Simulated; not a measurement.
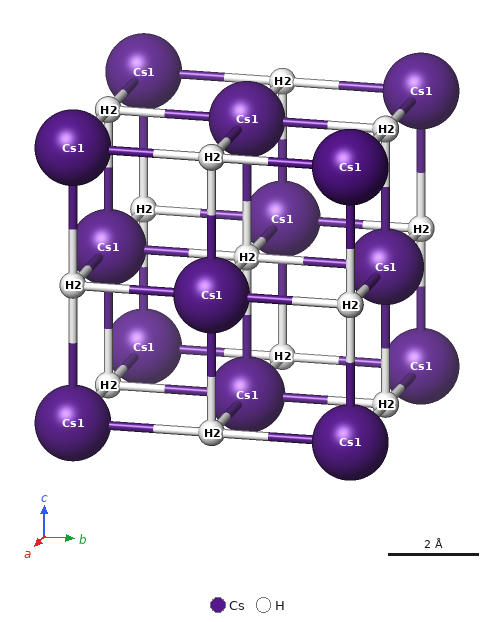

Fig. 1: The structure (ball-and-stick view of the cell 4 times as large as that of the calculation, set on its symmetry axes, seen slightly off an axis; atoms are numbered from 1 in the order of the input).

## Run report: CsH, single-point calculation

The run: single-point calculation of CsH (2 atoms in the cell). Method and program: DFT, r2SCAN, PAW with the program's default frozen-core files, scalar-relativistic; levels and slopes on a fine mesh, no spin polarisation.

The structure derives from an entry of the Crystallography Open Database. Figures and captions count atoms from 1; the log counts them from 0 in places.

### The input
```yaml
crystal:
  lattice:
    - [3.188, 3.188, 0.0]
    - [-3.188, 3.188, 0.0]
    - [0.0, 3.188, 3.188]
  atoms:
    - { symbol: Cs, position: [0.0, 0.0, 0.0] }
    - { symbol: H, position: [0.5, 0.5, 0.0] }
kpoints:
  mp_grid: { grid: [6, 6, 6] }
scf:
  occupations: { method: fixed }
hamiltonian:
  xc: r2scan
  pseudopotentials: { kind: paw }
output:
  forces: true
  stress: true
  eigenvalues: true
  eigenstates:
    nscf_kmesh: { grid: [10, 10, 10] }
    de_dk: true
    e_range: [-9, 12.68060746718]
checkpoint:
  write: ck
  write_wavefunctions: false
```

Machine: 1 thread of Arm Neoverse V1, 24 GiB of memory available, shared host.

Launched with:
```bash
dft run input.yaml --threads 1 --pin off --max-ram 3072MiB --backend cpu --events-out ev --progress --plain --runs-dir out
```

### Output
```
Engine: dft, aarch64-unknown-linux-gnu
Pseudopotentials: kind: paw
Pseudopotential: Cs, paw, valence charge 9, recommended cutoff 500 eV (meta_gga), Cs.paw
Pseudopotential: H, paw, valence charge 1, recommended cutoff 500 eV (meta_gga), H.paw
Functional definition: r2SCAN
  parameter k0 = 0.174
  parameter k1 = 0.065
  parameter a1 = 4.9479
  exchange = r2scan_x(k0 = k0, k1 = k1, a1 = a1)
  correlation = r2scan_c
Crystal: 2 atoms, lattice volume = 64.801 Å³
Basis set: ecut = 500 eV, 1639 PW (Γ), exchange–correlation on 144×144×144 points (64 copies of the dense FFT grid, shifted against one another)
Bands: 9, of which v1, the nominal top of the filled ones, is band 5 counted from 1 (4 counted from 0)
Symmetry: 48 space group operations
Space group: Fm-3m (ITA 225), of the structure as read, at distance tolerance 4.0e-5 Å
k-points: 16 of 216
Non-local potential: Cs, projectors of the file, l = 0: 3, l = 1: 2, l = 2: 2, l = 3: 2
Non-local potential: H, projectors of the file, l = 0: 2, l = 1: 1
PAW form: soft (Blöchl's): semilocal exchange-correlation on the pseudo side does not see the compensation charge
PAW frozen core: Cs, regenerated for the run's functional (the file was generated under x = pbe(κ = 0.804, μ = 0.2195149727645171), c = pbe(β = 0.06672455060314922))
PAW one-centre angular grid: Cs, 302 points (default); XC on 160 Gauss nodes
PAW one-centre angular grid: H, 302 points (default); XC on 160 Gauss nodes
Initial density: superposition of atomic densities (neutral atoms: chi_scale 0, normalization atom), corrected by the library's trained network
Initial wavefunctions: pseudopotential atomic-orbital guess
Functional: x = r2scan, c = r2scan; τ floored in thin density (d = 2e-4 eV/Å³)
SCF iter   1: F=—  HF=-5702.386810 eV  |F-HF|=—  |Δ(HF+E_count)|=         —  Δρ=3.45e-3  dr2=1.10e-2  dr2_τ=7.11e-4  ethr=1.77e-3  ⟨swp⟩=5.0  Hψ=949  notcnv=0  defer=28
preconditioner: auto → none  [insulator: Δε(μ)=2.765 eV  Ē_g=12.090 eV  n_scr=14 (ndim 8)  ℏωp=13.0 eV  f_vac=0.019  ε∞_Penn≈2.2]
SCF iter   2: F=—  HF=-5702.390497 eV  |F-HF|=—  |Δ(HF+E_count)|=   3.69e-3  Δρ=9.79e-4  dr2=3.92e-4  dr2_τ=8.04e-5  ethr=1.10e-4  ⟨swp⟩=2.5  Hψ=384  notcnv=0  defer=28
SCF iter   3: F=—  HF=-5702.390623 eV  |F-HF|=—  |Δ(HF+E_count)|=   1.26e-4  Δρ=3.80e-4  dr2=4.39e-5  dr2_τ=8.82e-6  ethr=3.92e-6  ⟨swp⟩=2.1  Hψ=257  notcnv=0  defer=28
SCF iter   4: F=—  HF=-5702.390672 eV  |F-HF|=—  |Δ(HF+E_count)|=   4.91e-5  Δρ=3.96e-5  dr2=5.09e-7  dr2_τ=3.25e-8  ethr=4.39e-7  ⟨swp⟩=2.8  Hψ=260  notcnv=0  defer=28
SCF iter   5: F=—  HF=-5702.390673 eV  |F-HF|=—  |Δ(HF+E_count)|=   7.10e-7  Δρ=6.73e-6  dr2=1.45e-8  dr2_τ=1.96e-9  ethr=5.09e-9  ⟨swp⟩=2.3  Hψ=224  notcnv=0  defer=5
SCF iter   6: F=—  HF=-5702.390673 eV  |F-HF|=—  |Δ(HF+E_count)|=   3.89e-8  Δρ=1.83e-6  dr2=7.26e-10  dr2_τ=2.16e-10  ethr=1.45e-10  ⟨swp⟩=2.0  Hψ=224  notcnv=0  defer=5
SCF iter   7: F=—  HF=-5702.390673 eV  |F-HF|=—  |Δ(HF+E_count)|=   4.29e-9  Δρ=3.33e-7  dr2=3.93e-11  dr2_τ=6.88e-12  ethr=7.26e-12  ⟨swp⟩=2.0  Hψ=224  notcnv=0  defer=5
SCF iter   8: F=-5702.390673 eV  HF=-5702.390673 eV  |F-HF|=1.82e-12  |Δ(HF+E_count)|=  1.11e-10  Δρ=4.48e-8  dr2=5.52e-13  dr2_τ=1.04e-13  ethr=1.00e-12  ⟨swp⟩=8.4  Hψ=946  notcnv=0
SCF 1 converged in 8 iterations: F = -5702.390673 eV  dr2 = 5.52e-13
  greatest PAW one-centre occupation: 0.914 electrons in one spin orbital (limit 2), on the Cs atom at site 0 (counted from 0), in its partial waves of l = 0
NSCF: frozen V_eff on 47 k-points
SCF converged after 8 iterations
Free energy (F): -5702.390673 eV
Harris-Foulkes:  -5702.390673 eV  (|F-HF|=1.82e-12)
Internal energy: -5702.390673 eV  (E = F + TS)
E sigma→0 (E₀):  -5702.390673 eV
Fermi energy:    3.056982 eV
--- Per-component energies (eV) ---
  E_band       = -65.548260
  E_kinetic    = 155.555948
  E_local      = -264.611224  (includes V_loc(G=0)·N_el)
  E_nonlocal   = 30.524876
  E_hartree    = 88.309238
  E_xc         = -171.834871
  E_vxc        = -150.529756  (∫ρ·V_xc dr)
  E_paw        = -5093.699426  (= ΣΔE_a)
  E_vpaw       = -20.290102  (= ΣTr[D̂ρ^β])
  E_aug_tail   = -0.000364  (compensation charges beyond the density's cutoff)
  E_vtau       = 7.183883  (kinetic-family band-sum trace: ∫τ·v_τ [+ j·A + Jᵃ·Aᵃ] dr)
  E_ewald      = -446.684729
  E_core_change = 0.049879  (= ΣΔE_core)
  E_smearing   = -0.000000  (= −TS)
  E_closure    = 0.000000  (closes the sum)
  Σ components = -5702.390673   (vs F -5702.390673, Δ=0.00e0)
--- Forces (eV/Å), atoms counted from 1 ---
  atom   1  Cs    -0.00000000     0.00000000     0.00000000
  atom   2  H     -0.00000000    -0.00000000     0.00000000
  max |Σ_I F_I| component: 1.19e-30 eV/Å
--- Stress (GPa, compression-positive) ---
        0.014740       0.000000       0.000000
       -0.000000       0.014740      -0.000000
       -0.000000       0.000000       0.014740
  P = ⅓ Tr σ = 0.0147 GPa (0.147 kbar)
--- Band table (eV; the first three rows and the last of 16) ---
  k-point 0: bands = ["-18.9909", "-5.0914", "-5.0914", "-5.0914", "1.4217", "8.7608", "8.7608", "8.7608", "9.4081"]
  k-point 1: bands = ["-18.9642", "-5.3168", "-5.1607", "-5.1607", "1.8696", "7.8974", "8.2719", "9.1314", "9.1314"]
  k-point 2: bands = ["-18.9108", "-5.6635", "-5.2952", "-5.2952", "2.1215", "6.9240", "8.1091", "10.2573", "10.2573"]
  k-point 15: bands = ["-18.8901", "-5.7167", "-5.4918", "-5.3064", "2.5022", "6.9813", "7.8057", "9.1456", "11.1153"]
--- Fermi surface from the table of eigenstates not read: on its mesh, or on one of the eight of every second point, the electrons fill whole bands (an insulator's do; a metal wants a denser output.eigenstates.nscf_kmesh) ---
```

### Results in brief

- outcome: converged
- space group (tolerance 0.01 Å): Fm-3m (225)
- electrons treated: 10
- free energy: −5702.3907 eV
- Fermi energy: 3.057 eV
- gap on the k-point mesh: 2.68 eV
- pressure: 0.01 GPa
- largest force (length of the vector): under 0.001 eV/Å
- wall time: 6.4 s
- peak memory: 0.48 GiB
